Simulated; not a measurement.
# C₃H₉GeN: a spread of methods and bases

Aim: run C₃H₉GeN under a spread of inputs, and see what each costs and gives.

Program: an electronic-structure code, Gaussian basis. Level of theory: the settings change from run to run. These are calculated values, not measurements.

**1. The relaxed structure**

The structure was relaxed beforehand with PBE0-D4 in a triple-zeta def2 set.

SMILES `C=C[N](C)[GeH3]`, 14 atoms, charge 0, spin multiplicity 1.

Atoms are counted from 1 here; the program's logs count them from 0.

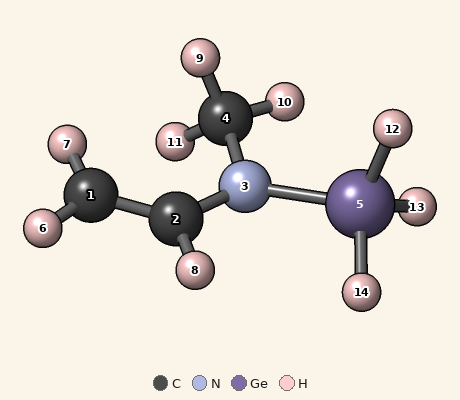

The geometry (carbon dark grey, nitrogen light blue, germanium purple, hydrogen pink); atoms are numbered from 1 in the order of the file.

**2. wPBEh/STO-3G**

The input, in.yaml:

```yaml
crystal:
  periodic: [false, false, false]
  atoms:
    - {symbol: C, position_ang: [-1.626181, 1.444449, -0.305871]}
    - {symbol: C, position_ang: [-1.044160, 0.259257, -0.521977]}
    - {symbol: N, position_ang: [0.216205, -0.128953, -0.133608]}
    - {symbol: C, position_ang: [1.007942, 0.822789, 0.603921]}
    - {symbol: Ge, position_ang: [0.680260, -1.913368, -0.114688]}
    - {symbol: H, position_ang: [-2.613540, 1.630944, -0.704010]}
    - {symbol: H, position_ang: [-1.151059, 2.242861, 0.248488]}
    - {symbol: H, position_ang: [-1.585784, -0.501201, -1.079860]}
    - {symbol: H, position_ang: [0.554445, 1.080153, 1.570814]}
    - {symbol: H, position_ang: [2.005623, 0.420310, 0.788505]}
    - {symbol: H, position_ang: [1.118179, 1.750093, 0.030365]}
    - {symbol: H, position_ang: [0.373645, -2.564232, 1.250554]}
    - {symbol: H, position_ang: [2.191185, -1.983567, -0.382774]}
    - {symbol: H, position_ang: [-0.139759, -2.588834, -1.221061]}
basis:
  gaussian: {orbitals: STO-3G}
hamiltonian: {xc: {name: wPBEh}}
```

Launch:

```sh
$ dft run in.yaml --threads 4 --pin off --events-out ev --progress --plain --max-ram 11315MiB
```

Log:

```text
Functional definition: wPBEh
  name "wPBEh"
  cite "Heyd, Scuseria & Ernzerhof, J. Chem. Phys. 118, 8207 (2003) doi:10.1063/1.1564060"
  cite "Krukau, Vydrov, Izmaylov & Scuseria, J. Chem. Phys. 125, 224106 (2006) doi:10.1063/1.2404663"
  cite "Heyd & Scuseria, J. Chem. Phys. 120, 7274 (2004) doi:10.1063/1.1668634"
  cite "Ernzerhof & Perdew, J. Chem. Phys. 109, 3313 (1998) doi:10.1063/1.476928"
  cite "Perdew, Burke & Ernzerhof, Phys. Rev. Lett. 77, 3865 (1996) doi:10.1103/PhysRevLett.77.3865"
  parent pbe
  parameter a = 0.25
  parameter omega = 0.11/bohr
  exchange = wpbe_x - a*pbe_x_sr(omega) + a*exact_x_sr(omega)
  correlation = pbe_c
591 factors; integrals over basis functions are off by at most 3.9e-5 eV
90 factors; integrals over basis functions are off by at most 2.1e-7 eV
mean field evaluation 1: about -60542.7778 eV, gradient 2.7e1 eV
mean field evaluation 2: about -60543.1306 eV, gradient 2.5e1 eV
mean field evaluation 4: about -60545.1178 eV, gradient 2.1e0 eV
mean field evaluation 8: about -60545.0702 eV, gradient 3.2e-2 eV
mean field -60545.07020221 eV, -2224.9902910085 hartree, gradient 3.3e-5 eV, S^2 0.000000; 0 other end points of the search recorded, 0 dependent functions left out
reference -60545.07022806 eV, -2224.9902919587 hartree; 33, 33 occupied and 14, 14 virtual orbitals, 591 factors
Total energy: -60545.07022806 eV, -2224.9902919587 hartree
```

Run time: 0.6 s. Hardware: 4 threads of Arm Neoverse V2, shared host.

**3. wB97X/def2-SVP**

Options: charge +1, multiplicity 2, finite nuclei.

Changes to in.yaml since step 2:

```diff
@@ -18,3 +18,6 @@
 basis:
-  gaussian: {orbitals: STO-3G}
-hamiltonian: {xc: {name: wPBEh}}
+  gaussian: {orbitals: def2-SVP, nuclear_model: gaussian}
+total_charge: 1
+magnetization: {spin_polarized: true, initial_magnetization: 1}
+hamiltonian: {xc: {name: wB97X}}
+output: {forces: true}
```

Launched as before.

Log, cut to the lines that bear on the results:

```text
Functional definition: wB97X
  name "wB97X"
  cite "Chai & Head-Gordon, J. Chem. Phys. 128, 084106 (2008) doi:10.1063/1.2834918"
  cite "Becke, J. Chem. Phys. 107, 8554 (1997) doi:10.1063/1.475007"
[...]
  # The coefficients of nought are those of the uniform gas.
[...]
      + exact_x_lr(omega)
[...]
      + integral(e_c_pw_opposite_spin*poly(b97_u_opposite, 1, cos1, cos2, cos3, cos4))
1360 factors; integrals over basis functions are off by at most 1.4e-3 eV
380 factors; integrals over basis functions are off by at most 8.6e-6 eV
[...]
mean field -61246.76153539 eV, -2250.7769718795 hartree, gradient 8.1e-5 eV, S^2 0.782841; 0 other end points of the search recorded, 0 dependent functions left out
[...]
reference -61246.76150349 eV, -2250.7769707072 hartree; 33, 32 occupied and 100, 101 virtual orbitals, 1360 factors
Total energy: -61246.76150349 eV, -2250.7769707072 hartree
[...]
Atom 4 at     0.680260    -1.913368    -0.114688 Å, force     0.933547    -2.798157    -0.317576 eV/Å
Atom 5 at    -2.613540     1.630944    -0.704010 Å, force    -0.428068     0.059073    -0.108389 eV/Å
Atom 6 at    -1.151059     2.242861     0.248488 Å, force     0.142496     0.348906     0.204270 eV/Å
Atom 7 at    -1.585784    -0.501201    -1.079860 Å, force    -0.191956    -0.253343    -0.120672 eV/Å
Atom 8 at     0.554445     1.080153     1.570814 Å, force    -0.142755    -0.122897     0.118372 eV/Å
Atom 9 at     2.005623     0.420310     0.788505 Å, force     0.199560    -0.081357     0.038522 eV/Å
Atom 10 at     1.118179     1.750093     0.030365 Å, force     0.068708     0.108062    -0.114339 eV/Å
Atom 11 at     0.373645    -2.564232     1.250554 Å, force    -0.109046     0.507493    -0.092649 eV/Å
Atom 12 at     2.191185    -1.983567    -0.382774 Å, force    -0.200063     0.253014    -0.001572 eV/Å
Atom 13 at    -0.139759    -2.588834    -1.221061 Å, force    -0.022816     0.275257     0.070858 eV/Å
Dipole moment:    -0.417378     0.805959     0.048878 e Å
```

Run time: 9 s. Hardware: 4 threads of Arm Neoverse V2, shared host; peak memory 0.73 GiB.

Largest force 3.727 eV/Å, ⟨S²⟩ 0.783.

**4. PBE0/pcseg-2**

Options: D4 dispersion, high accuracy.

Changes to in.yaml since step 3:

```diff
@@ -18,6 +18,5 @@
 basis:
-  gaussian: {orbitals: def2-SVP, nuclear_model: gaussian}
-total_charge: 1
-magnetization: {spin_polarized: true, initial_magnetization: 1}
-hamiltonian: {xc: {name: wB97X}}
+  gaussian: {orbitals: pcseg-2}
+hamiltonian: {xc: {name: PBE0}, dispersion: d4}
+accuracy: high
 output: {forces: true}
```

Launched as before.

Log, cut to the lines that bear on the results:

```text
Functional definition: PBE0
  name "PBE0"
  cite "Adamo & Barone, J. Chem. Phys. 110, 6158 (1999) doi:10.1063/1.478522"
  cite "Perdew, Burke & Ernzerhof, Phys. Rev. Lett. 77, 3865 (1996) doi:10.1103/PhysRevLett.77.3865"
  parent pbe
[...]
5305 factors; integrals over basis functions are off by at most 1.9e-8 eV
[...]
mean field -61255.13830649 eV, -2251.0848125394 hartree, gradient 3.7e-8 eV, S^2 0.000000; 0 other end points of the search recorded, 0 dependent functions left out
[...]
reference -61255.13831042 eV, -2251.0848126840 hartree; 33, 33 occupied and 256, 256 virtual orbitals, 5305 factors
Total energy: -61255.39872373 eV, -2251.0943826965 hartree
Atom 0 at    -1.626181     1.444449    -0.305871 Å, force    -0.010159     0.026654     0.003450 eV/Å
Atom 1 at    -1.044160     0.259257    -0.521977 Å, force    -0.020683    -0.023924    -0.014888 eV/Å
[...]
Atom 4 at     0.680260    -1.913368    -0.114688 Å, force     0.011960    -0.022781    -0.006459 eV/Å
Atom 5 at    -2.613540     1.630944    -0.704010 Å, force     0.028215    -0.005796     0.012267 eV/Å
Atom 6 at    -1.151059     2.242861     0.248488 Å, force    -0.015458    -0.021746    -0.016746 eV/Å
Atom 7 at    -1.585784    -0.501201    -1.079860 Å, force     0.016575     0.024114     0.017790 eV/Å
Atom 8 at     0.554445     1.080153     1.570814 Å, force     0.013192    -0.007027    -0.029321 eV/Å
Atom 9 at     2.005623     0.420310     0.788505 Å, force    -0.031052     0.013601    -0.005360 eV/Å
Atom 10 at     1.118179     1.750093     0.030365 Å, force    -0.004030    -0.029519     0.018497 eV/Å
Atom 11 at     0.373645    -2.564232     1.250554 Å, force     0.003133     0.014838    -0.023912 eV/Å
Atom 12 at     2.191185    -1.983567    -0.382774 Å, force    -0.030404     0.003571     0.006712 eV/Å
Atom 13 at    -0.139759    -2.588834    -1.221061 Å, force     0.014874     0.014653     0.022981 eV/Å
Dipole moment:     0.234335    -0.194263     0.069089 e Å
```

Run time: 29 s. Hardware: 4 threads of Arm Neoverse V2, shared host; peak memory 2.8 GiB.

Largest force 0.036 eV/Å, dipole 1.50 D.

**5. SVWN5/def2-SVPD**

Options: unrestricted orbitals, atoms shaken by 0.08 Å, the search for lower states set to off.

The input, in.yaml:

```yaml
crystal:
  periodic: [false, false, false]
  atoms:
    - {symbol: C, position_ang: [-1.636901, 1.442022, -0.258315]}
    - {symbol: C, position_ang: [-0.965985, 0.266243, -0.479496]}
    - {symbol: N, position_ang: [0.135865, -0.197650, -0.002400]}
    - {symbol: C, position_ang: [0.908311, 0.775575, 0.503525]}
    - {symbol: Ge, position_ang: [0.668226, -1.760272, -0.047859]}
    - {symbol: H, position_ang: [-2.584083, 1.550157, -0.651100]}
    - {symbol: H, position_ang: [-1.162069, 2.274411, 0.241853]}
    - {symbol: H, position_ang: [-1.551413, -0.490193, -1.116006]}
    - {symbol: H, position_ang: [0.509516, 1.100569, 1.652061]}
    - {symbol: H, position_ang: [2.033246, 0.290956, 0.856036]}
    - {symbol: H, position_ang: [1.219222, 1.829950, 0.079158]}
    - {symbol: H, position_ang: [0.382231, -2.519808, 1.298965]}
    - {symbol: H, position_ang: [2.249997, -1.984209, -0.335085]}
    - {symbol: H, position_ang: [-0.141876, -2.547358, -1.264978]}
basis:
  gaussian: {orbitals: def2-SVPD}
magnetization: {spin_polarized: true, initial_magnetization: 0}
hamiltonian: {xc: {name: SVWN5}}
scf: {lower_state_search: off}
output: {forces: true}
```

The command is unchanged.

Log, cut to the lines that bear on the results:

```text
Functional definition: SVWN5
  name "SVWN5"
  cite "Dirac, Proc. Camb. Phil. Soc. 26, 376 (1930) doi:10.1017/S0305004100016108"
  cite "Slater, Phys. Rev. 81, 385 (1951) doi:10.1103/PhysRev.81.385"
  cite "Vosko, Wilk & Nusair, Can. J. Phys. 58, 1200 (1980) doi:10.1139/p80-159"
[...]
1667 factors; their error is unknown
[...]
mean field -61124.26081537 eV, -2246.2751534527 hartree, gradient 4.2e-6 eV, S^2 0.000000; 0 other end points of the search recorded, 0 dependent functions left out
[...]
reference -61124.26086189 eV, -2246.2751551624 hartree; 33, 33 occupied and 157, 157 virtual orbitals, 1667 factors
Total energy: -61124.26086189 eV, -2246.2751551624 hartree
Atom 0 at    -1.636901     1.442022    -0.258315 Å, force     3.394122    -1.481279     0.474493 eV/Å
Atom 1 at    -0.965985     0.266243    -0.479496 Å, force    -6.819415     0.375948    -2.434740 eV/Å
[...]
Atom 6 at    -1.162069     2.274411     0.241853 Å, force     0.156446     0.538248     0.513816 eV/Å
Atom 7 at    -1.551413    -0.490193    -1.116006 Å, force     0.480902     0.615047     0.691914 eV/Å
Atom 8 at     0.509516     1.100569     1.652061 Å, force     0.635294    -0.478309    -2.363943 eV/Å
Atom 9 at     2.033246     0.290956     0.856036 Å, force    -2.583068     1.191366    -0.960759 eV/Å
Atom 10 at     1.219222     1.829950     0.079158 Å, force    -1.095799    -1.835939    -0.452199 eV/Å
Atom 11 at     0.382231    -2.519808     1.298965 Å, force     0.019981     0.228032    -0.251825 eV/Å
Atom 12 at     2.249997    -1.984209    -0.335085 Å, force    -1.017302     0.511641     0.190050 eV/Å
Atom 13 at    -0.141876    -2.547358    -1.264978 Å, force     0.585637     0.741455     1.102760 eV/Å
Dipole moment:     0.225741    -0.030291     0.036857 e Å
Checks for a lower state left out: stability, starts, cluster_reference, orbital_swaps, neighbouring_geometries, increment
```

It took 1.8 s on 4 threads of Arm Neoverse V2, shared host; peak memory 0.28 GiB.

Largest force 9.335 eV/Å, dipole 1.11 D, ⟨S²⟩ 0.000.

(Continued in part 2 of 2.)
